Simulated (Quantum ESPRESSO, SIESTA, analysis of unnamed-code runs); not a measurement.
# Levels of B_C in SiC (F-43m), rung by rung (SIESTA and Quantum ESPRESSO), part 2 of 3

We place the charge-transition levels of B_C in SiC (F-43m) with atom-centred orbitals, then repeat the energies at other levels of method to see what holds. Model: a cell of 54 host atoms with 1 C taken out and 1 B put in.

SIESTA and Quantum ESPRESSO ; SIESTA numerical-orbital DFT, PBEsol, DZP basis, PseudoDojo 0.4.1 potentials converted to PSML; charged supercells in a uniform background, point-charge correction with alignment at far sites.

So far. Step 2 (Band edges): The gap at this level is 1.23 eV.

**3. Relaxing each charge state**

Level of this step: SIESTA numerical-orbital DFT, PBEsol, DZP basis, PseudoDojo 0.4.1 potentials converted to PSML; relaxation of all atoms of a defect supercell (SIESTA).

Each state starts from the atoms near the defect displaced at random, so that no symmetry of the ideal site is imposed. An odd electron count needs spin polarisation, and the total moment is held fixed to keep the state apart from its neighbours in spin. Charge 0 is shown in full.

defect.fdf

```
SystemName                      Si27BC26
SystemLabel                     defect
NumberOfSpecies                 3
NumberOfAtoms                   54
%block ChemicalSpeciesLabel
  1   14 Si
  2    6 C
  3    5 B
%endblock ChemicalSpeciesLabel
LatticeConstant                 1.0 Ang
%block LatticeVectors
     0.000003000     6.564408000     6.564408000
     6.564408000     0.000003000     6.564408000
     6.564408000     6.564408000     0.000003000
%endblock LatticeVectors
AtomicCoordinatesFormat         Fractional
%block AtomicCoordinatesAndAtomicSpecies
     0.000001066     0.000001066     0.000001066  1
     0.083332324     0.083332324     0.083332324  2
     0.000001066     0.000001066     0.333334400  1
     0.083332324     0.083332324     0.416665657  2
     0.000001066     0.000001066     0.666667733  1
     0.083417837     0.077107096     0.753520158  2
     0.000001066     0.333334400     0.000001066  1
     0.083332324     0.416665657     0.083332324  2
     0.000001066     0.333334400     0.333334400  1
     0.078262166     0.418675099     0.414761791  2
     0.001502812     0.329649462     0.672220215  1
     0.088314264     0.418719437     0.745027207  2
     0.000001066     0.666667733     0.000001066  1
     0.086920808     0.744315881     0.082072311  2
     0.002958516     0.663245472     0.337894031  1
     0.082099800     0.751077126     0.422002260  2
    -0.001141918     0.662710102     0.665473797  1
     0.081848852     0.750742281     0.745125560  2
     0.333334400     0.000001066     0.000001066  1
     0.416665657     0.083332324     0.083332324  2
     0.333334400     0.000001066     0.333334400  1
     0.421465453     0.078480767     0.419083107  2
     0.329526557     0.005949938     0.663889082  1
     0.421075883     0.086462332     0.745815608  2
     0.333334400     0.333334400     0.000001066  1
     0.417106351     0.411813668     0.082034376  2
     0.327517027     0.333363314     0.338154819  1
     0.422179125     0.414948180     0.411812719  3
     0.333028303     0.327652983     0.671626031  1
     0.412478289     0.422398902     0.747434798  2
     0.336888034     0.662864597     0.004056014  1
     0.418945186     0.754682363     0.078028105  2
     0.337318318     0.669229643     0.327400914  1
     0.419518896     0.754266629     0.411329122  2
     0.338945495     0.662195609     0.664383125  1
     0.416665657     0.749998991     0.749998991  2
     0.666667733     0.000001066     0.000001066  1
     0.749798741     0.077658132     0.088334140  2
     0.663564154     0.005062783     0.329126875  1
     0.752837473     0.079083810     0.421302291  2
     0.668744864    -0.006429574     0.670042834  1
     0.743470020     0.084814130     0.752045057  2
     0.671838356     0.330645067    -0.004477629  1
     0.750235176     0.410445499     0.087150769  2
     0.670342579     0.330927001     0.337054575  1
     0.752075490     0.421873221     0.412855065  2
     0.661879664     0.334666861     0.664697938  1
     0.749998991     0.416665657     0.749998991  2
     0.671067459     0.661754788    -0.002424661  1
     0.752943538     0.748265929     0.077951204  2
     0.662739907     0.667650149     0.330489382  1
     0.749998991     0.749998991     0.416665657  2
     0.666667733     0.666667733     0.666667733  1
     0.749998991     0.749998991     0.749998991  2
%endblock AtomicCoordinatesAndAtomicSpecies
%block kgrid.MonkhorstPack
    2   0   0  0.50
    0   2   0  0.50
    0   0   2  0.50
%endblock kgrid.MonkhorstPack
XC.Functional                   GGA
XC.Authors                      PBEsol
PAO.BasisSize                   DZP
PAO.EnergyShift                 0.005 Ry
Mesh.Cutoff                     300 Ry
Spin                            polarized
%block DM.InitSpin
    27   0.200
    28   0.200
    29   0.200
    33   0.200
    45   0.200
%endblock DM.InitSpin
Spin.Fix                        true
Spin.Total                      1.0
OccupationFunction              FD
ElectronicTemperature           0.01 eV
MaxSCFIterations                150
SCF.MustConverge                true
SCF.Mixer.Method                Pulay
SCF.Mixer.Weight                0.1
SCF.Mixer.History               10
SCF.DM.Tolerance                3.0e-4
SCF.H.Tolerance                 3.0e-3 eV
WriteForces                     true
Charge.Mulliken                 end
SaveRho                         true
SaveElectrostaticPotential      true
Charge.Hirshfeld                end
Charge.Voronoi                  end
MD.TypeOfRun                    Broyden
MD.Steps                        90
MD.MaxForceTol                  0.04 eV/Ang
MD.MaxDispl                     0.15 Ang
WriteCoorStep                   true
AtomCoorFormatOut               Fractional
```

Started as:

```
$ OMP_NUM_THREADS=1 siesta defect.fdf > defect.out
```

Output:

```text
Version         : 5.4.2

                           ***********************
                           *  WELCOME TO SIESTA  *
                           ***********************

[...]
reinit: Reading from file defect.fdf

reinit: -----------------------------------------------------------------------
reinit: System Name: Si27BC26
reinit: -----------------------------------------------------------------------
reinit: System Label: defect
reinit: -----------------------------------------------------------------------

[...]
initatom: Reading input for the pseudopotentials and atomic orbitals ----------
Species number:   1 Atomic number:   14 Label: Si
Species number:   2 Atomic number:    6 Label: C
Species number:   3 Atomic number:    5 Label: B

[... pseudopotential checks and orbital generation ...]

prinput: Basis input

PAO.BasisType split

%block ChemicalSpeciesLabel
    1   14 Si                      # Species index, atomic number, species label
    2    6 C                       # Species index, atomic number, species label
    3    5 B                       # Species index, atomic number, species label
%endblock ChemicalSpeciesLabel

%block PAO.Basis                 # Define Basis set
# WARNING: This information might be incomplete!
Si                    2                    # Species label, number of l-shells
 n=3   0   2                         # n, l, Nzeta
   5.819      3.988
   1.000      1.000
 n=3   1   2 P   1                   # n, l, Nzeta, Polarization, NzetaPol
   7.489      5.207
   1.000      1.000
C                     2                    # Species label, number of l-shells
 n=2   0   2                         # n, l, Nzeta
   4.859      3.157
   1.000      1.000
 n=2   1   2 P   1                   # n, l, Nzeta, Polarization, NzetaPol
   5.984      3.889
   1.000      1.000
B                     2                    # Species label, number of l-shells
 n=2   0   2                         # n, l, Nzeta
   5.715      3.824
   1.000      1.000
 n=2   1   2 P   1                   # n, l, Nzeta, Polarization, NzetaPol
[...]
%endblock PAO.Basis

prinput: ----------------------------------------------------------------------

coor:   Atomic-coordinates input format  =     Fractional

[...]
siesta: System type = bulk

initatomlists: Number of atoms, orbitals, and projectors:     54   702   702

[... echo of the settings ...]

siesta: k-grid: Number of k-points = 4
siesta: k-points from Monkhorst-Pack grid
siesta: k-cutoff (effective) =     9.283 Ang
siesta: k-point supercell and displacements
siesta: k-grid:     2     0     0      0.500
siesta: k-grid:     0     2     0      0.500
siesta: k-grid:     0     0     2      0.500

diag: Algorithm                                     = D&C
diag: Absolute tolerance                            =  0.100E-15
diag: Orthogonalization factor                      =  0.100E-05

superc: Internal auxiliary supercell:     3 x     3 x     3  =      27
superc: Number of atoms, orbitals, and projectors:   1458  18954  18954

                     ====================================
                        Begin Broyden opt. move =      0
                     ====================================

[...]
superc: Internal auxiliary supercell:     3 x     3 x     3  =      27
superc: Number of atoms, orbitals, and projectors:   1458  18954  18954

outcell: Unit cell vectors (Ang):
        0.000003    6.564408    6.564408
        6.564408    0.000003    6.564408
        6.564408    6.564408    0.000003

outcell: Cell vector modules (Ang)   :    9.283475    9.283475    9.283475
outcell: Cell angles (23,13,12) (deg):     60.0000     60.0000     60.0000
outcell: Cell volume (Ang**3)        :    565.7394
[...]
Initializing Density Matrix...

[...]
DM filled with atomic data (user-defined):

InitMesh: MESH = 80 x 80 x 80 = 512000
InitMesh: Mesh cutoff (required, used) =   300.000   307.859 Ry

[...]
iscf     Eharris(eV)        E_KS(eV)     FreeEng(eV)     dDmax     Ef_up Ef_dn(eV) dHmax(eV)
   scf:    1    -7125.852776    -7392.104076    -7392.106093  0.930393 -8.098790 -8.461339  6.354886
[...]
scf:    2    -7430.041742    -7411.853261    -7411.856354  0.029042 -7.696500 -8.041984  4.915587
[...]
scf:    3    -7451.743523    -7439.130801    -7439.133660  0.090429 -6.474571 -6.792773  0.888225
[...]
scf:    4    -7439.360557    -7439.328855    -7439.331649  0.011718 -6.373034 -6.711564  0.412071
[...]
scf:    5    -7439.323016    -7439.334729    -7439.338237  0.003515 -6.362450 -6.688039  0.204640
[...]
scf:    6    -7439.370718    -7439.354079    -7439.357596  0.003437 -6.350599 -6.668208  0.093054
[...]
scf:    7    -7439.380767    -7439.368868    -7439.372377  0.003995 -6.341740 -6.646886  0.049096
[...]
scf:    8    -7439.370610    -7439.369836    -7439.373354  0.000724 -6.341406 -6.643050  0.046029
[...]
scf:    9    -7439.372269    -7439.371177    -7439.374692  0.001047 -6.341892 -6.638887  0.014003
[...]
scf:   10    -7439.371375    -7439.371284    -7439.374799  0.000350 -6.343325 -6.637739  0.007965
[...]
spin moment: {S} , |S| = {        0.0        0.0    1.00000 }     1.00000

SCF Convergence by DM+H criterion
[...]
DM extrapolation coefficients:
1   1.00000
New DM after history re-use:

[...]
iscf     Eharris(eV)        E_KS(eV)     FreeEng(eV)     dDmax     Ef_up Ef_dn(eV) dHmax(eV)
   scf:    1    -7440.353704    -7440.351000    -7440.355348  0.016843 -6.312720 -6.557861  0.031639
[...]
scf:    2    -7440.342952    -7440.348614    -7440.353057  0.000778 -6.322252 -6.567030  0.113964
[...]
scf:    3    -7440.351823    -7440.351212    -7440.355584  0.000625 -6.314600 -6.559832  0.003872
[...]
scf:    4    -7440.351227    -7440.351220    -7440.355593  0.000034 -6.314604 -6.559761  0.001902
     spin moment: {S} , |S| = {        0.0        0.0    1.00000 }     1.00000

SCF Convergence by DM+H criterion
[...]
SCF cycle converged after 4 iterations

[...]
siesta: E_KS(eV) =            -7440.3512

siesta: Atomic forces (eV/Ang):
     1   -0.001003   -0.012996    0.016319
     2    0.012451   -0.021262    0.008341
     3   -0.005084   -0.019084    0.001390
     4   -0.023522    0.005571   -0.016657
     5   -0.017116    0.008539   -0.005107
     6   -0.014254   -0.008680    0.018493
     7    0.014062   -0.021106    0.001791
     8   -0.003990   -0.006479   -0.001704
     9   -0.014891    0.005519   -0.010637
    10   -0.006890   -0.007386    0.006457
[...]
50    0.008906    0.005184   -0.007262
    51    0.000324    0.013069   -0.007180
    52   -0.000199    0.002241    0.000855
    53    0.002956   -0.004988    0.008272
    54    0.022939    0.001681    0.001889
   Tot   -0.000047    0.000213   -0.001092
   Max    0.030118
   Res    0.010890    sqrt( Sum f_i^2 / 3N )
   Max    0.030118    constrained

Stress tensor Voigt[x,y,z,yz,xz,xy] (kbar):      -17.79      -19.52      -18.64       -3.03       -4.65       -3.49
[...]
outcoor: Relaxed atomic coordinates (fractional):
    0.00036017   -0.00132091    0.00027015   1       1  Si
    0.08414723    0.08196305    0.08331309   2       2  C
    0.00107557   -0.00043835    0.33311716   1       3  Si
    0.08353770    0.08329206    0.41625424   2       4  C
    0.00015671   -0.00028781    0.66644644   1       5  Si
    0.08348771    0.08245116    0.75031934   2       6  C
    0.00140112    0.33169569    0.00025040   1       7  Si
    0.08378800    0.41585213    0.08296513   2       8  C
    0.00026069    0.33333072    0.33318402   1       9  Si
    0.08106803    0.41579873    0.41666018   2      10  C
    0.00025819    0.33244765    0.66627441   1      11  Si
    0.08209031    0.41601592    0.75092133   2      12  C
    0.00072130    0.66596896   -0.00060231   1      13  Si
    0.08415840    0.74878228    0.08316575   2      14  C
    0.00088631    0.66529411    0.33322942   1      15  Si
    0.08237088    0.75066557    0.41642291   2      16  C
    0.00078563    0.66593918    0.66618216   1      17  Si
    0.08383525    0.74962428    0.74930360   2      18  C
    0.33402762   -0.00061138   -0.00003814   1      19  Si
    0.41686010    0.08308206    0.08279912   2      20  C
[...]
0.41619006    0.41585646    0.41493074   3      28  B
[...]
0.67405455    0.33097546    0.33204221   1      45  Si
    0.75232366    0.41657497    0.41637502   2      46  C
    0.66682325    0.33309613    0.66640563   1      47  Si
    0.75013837    0.41568704    0.75038970   2      48  C
    0.66784319    0.66575025   -0.00074033   1      49  Si
    0.75070757    0.74934705    0.08272042   2      50  C
    0.66717927    0.66655683    0.33282586   1      51  Si
    0.75066151    0.74931601    0.41652546   2      52  C
    0.66716480    0.66563773    0.66649377   1      53  Si
    0.75091541    0.74890314    0.74943267   2      54  C

[...]
siesta: Final energy (eV):
siesta:  Band Struct. =   -2720.843569
siesta:       Kinetic =    4184.221540
siesta:       Hartree =     830.689960
[...]
siesta:         Exch. =   -2422.007807
siesta:         Corr. =    -303.685819
[...]
siesta:   Exch.-corr. =   -2725.693626
siesta:  Ion-electron =   -5607.044394
siesta:       Ion-ion =   -4122.524701
[...]
siesta:         Total =   -7440.351220
siesta:      Fermi_up =      -6.314604
siesta:      Fermi_dn =      -6.559761

siesta: Stress tensor (static) (eV/Ang**3):
siesta:    -0.011105   -0.002181   -0.002902
siesta:    -0.002181   -0.012186   -0.001892
siesta:    -0.002902   -0.001893   -0.011633

siesta: Cell volume =        565.739362 Ang**3

siesta: Pressure (static):
siesta:                Solid            Molecule  Units
siesta:           0.00012679          0.00012368  Ry/Bohr**3
siesta:           0.01164132          0.01135552  eV/Ang**3
siesta:          18.65144602         18.19354341  kBar

[...]
mulliken: Qtot =      108.000

[...]
mulliken: Qtot =      107.000

Mulliken Atomic Populations:
Atom #   charge [q] valence [e]      Sz [e]  Species
     1    -0.112785    4.112785    0.000334  Si
     2     0.110081    3.889919    0.007953  C
     3    -0.121686    4.121686    0.015008  Si
     4     0.107908    3.892092    0.008484  C
     5    -0.111444    4.111444    0.001197  Si
     6     0.110210    3.889790    0.002668  C
     7    -0.121133    4.121133    0.016429  Si
     8     0.108384    3.891616    0.008547  C
     9    -0.124517    4.124517    0.006435  Si
    10     0.113249    3.886751    0.018330  C
    11    -0.121264    4.121264   -0.000317  Si
    12     0.112724    3.887276    0.057594  C
    13    -0.111416    4.111416    0.001101  Si
    14     0.109854    3.890146    0.002926  C
    15    -0.120759    4.120759   -0.000140  Si
    16     0.113095    3.886905    0.051056  C
    17    -0.122309    4.122309   -0.000957  Si
    18     0.110128    3.889872    0.002465  C
    19    -0.122040    4.122040    0.013978  Si
    20     0.107798    3.892202    0.008486  C
[...]
28     0.008548    2.991452    0.242752  B
[...]
45    -0.041677    4.041677    0.065378  Si
    46     0.115996    3.884004    0.017378  C
    47    -0.119843    4.119843    0.000420  Si
    48     0.110643    3.889357    0.010011  C
    49    -0.121723    4.121723   -0.000946  Si
    50     0.110241    3.889759    0.002618  C
    51    -0.120216    4.120216    0.000472  Si
    52     0.110269    3.889731    0.009927  C
    53    -0.108954    4.108954    0.000931  Si
    54     0.111621    3.888379    0.009672  C
 Total     0.000000                1.000000

[...]
Job completed
```

The steps and moves of this run count from the displaced start.

Relaxation path:

```csv
step,energy less that of the first step (eV),largest force (eV/Å)
0,0.0000,2.1789
1,-0.8103,0.6237
2,-0.9152,0.3005
3,-0.9539,0.1368
4,-0.9680,0.0876
5,-0.9750,0.0534
6,-0.9799,0.0356
```

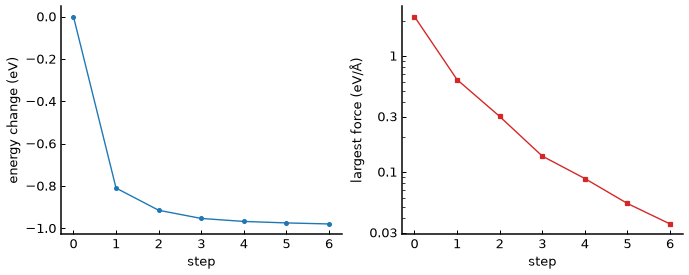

Energy and largest force along the relaxation.

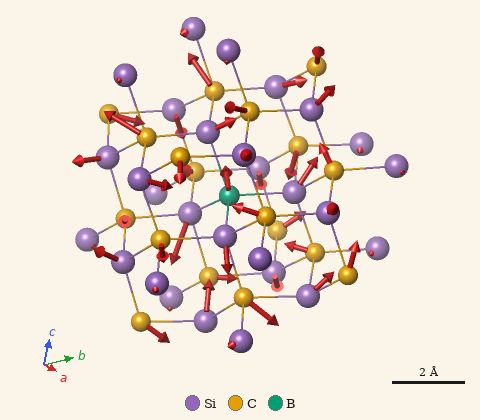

Displacements in the relaxation near the centre, exaggerated; the longest in the cell stands for 0.07 Å.

The atoms that moved most (Å):

```csv
atom,dx,dy,dz,length
Si27,-0.063,-0.019,0.009,0.067
C24,-0.003,0.011,-0.062,0.063
C12,0.021,-0.002,-0.059,0.062
C30,-0.012,0.054,-0.008,0.056
C44,-0.004,-0.027,0.047,0.054
Si23,-0.028,0.042,-0.016,0.053
C16,-0.039,-0.035,-0.001,0.053
Si11,-0.021,-0.047,0.010,0.053
```

Neighbours of B28 at the end:

```csv
atom,distance (Å)
Si27,1.922
Si33,1.950
Si29,1.954
Si45,1.955
C26,3.101
C10,3.103
C16,3.104
C22,3.104
C32,3.107
C44,3.108
C12,3.110
C40,3.115
C24,3.117
C30,3.129
C46,3.131
C34,3.133
```

Energies on the run's own zero. States near gap, by row:

```csv
spin,k,band,energy (eV),filled by count
up,0,104,-7.197,1
up,0,105,-7.194,1
up,0,106,-7.048,1
up,0,107,-6.6,1
up,0,108,-6.597,1
up,0,109,-4.458,0
up,0,110,-4.456,0
up,0,111,-4.423,0
up,0,112,-3.731,0
up,1,104,-7.538,1
up,1,105,-7.335,1
up,1,106,-7.311,1
up,1,107,-6.897,1
up,1,108,-6.731,1
up,1,109,-5.041,0
up,1,110,-3.823,0
up,1,111,-3.816,0
up,1,112,-3.307,0
down,0,103,-7.508,1
down,0,104,-7.145,1
down,0,105,-7.143,1
down,0,106,-6.976,1
down,0,107,-6.413,1
down,0,108,-6.391,0
down,0,109,-4.447,0
down,0,110,-4.447,0
down,0,111,-4.415,0
down,1,103,-7.607,1
down,1,104,-7.521,1
down,1,105,-7.252,1
down,1,106,-7.226,1
down,1,107,-6.831,1
down,1,108,-6.56,0
down,1,109,-5.029,0
down,1,110,-3.808,0
down,1,111,-3.801,0
```

The states that were run, at 2×2×2 shifted by half a step, on 1 MPI rank of Intel Xeon 6975P-C (Granite Rapids), shared host:

```csv
charge,moment (μB),outcome,structures computed,largest displacement of a host atom from its site (Å),lowest empty less highest filled level (eV)
−1,0,converged,7,0.03,1.35
+1,0,converged,7,0.08,-0.13
0,1,converged,7,0.06,-0.15
+1,2,converged,7,0.09,-0.05
```

At charge +1 (moment 0 μB), 0 and +1 (moment 2 μB) filled and empty levels, counted over both spins and all k-points, touch or overlap: the last carrier shares a level or a band, or the held moment keeps an electron of one spin above an empty level of the other.

Against the host's sites the lattice moves most at charge +1 (0.09 Å); the smallest move among the states is 0.03 Å.

(Part 2 of 3 ends here.)

[Logs are printed without paths, hosts, clocks, repeated set-up lines and the standing remarks that a program may print on its own settings, such as how far it seeks lower states.]

[Hosts, paths, dates, database ids (printed as entryN), source tags and the programs' standing remarks are cut or masked in the printed files.]

[For some hosts the program warned that the k-mesh of the response run may be too coarse for force constants and the static dielectric constant; such warnings are not shown here.]

[Charge tables in the logs are Mulliken or Hirshfeld populations, whose sizes and signs can differ; where basis functions stand at a vacancy, SIESTA counts their charge against the missing atom's valence.]

[In relaxation paths of CP2K, step 0 can be the structure after the first move, since the trajectory file begins there, and the last row can be the final structure solved once more.]

[This study's Quantum ESPRESSO runs used version 7.5.]
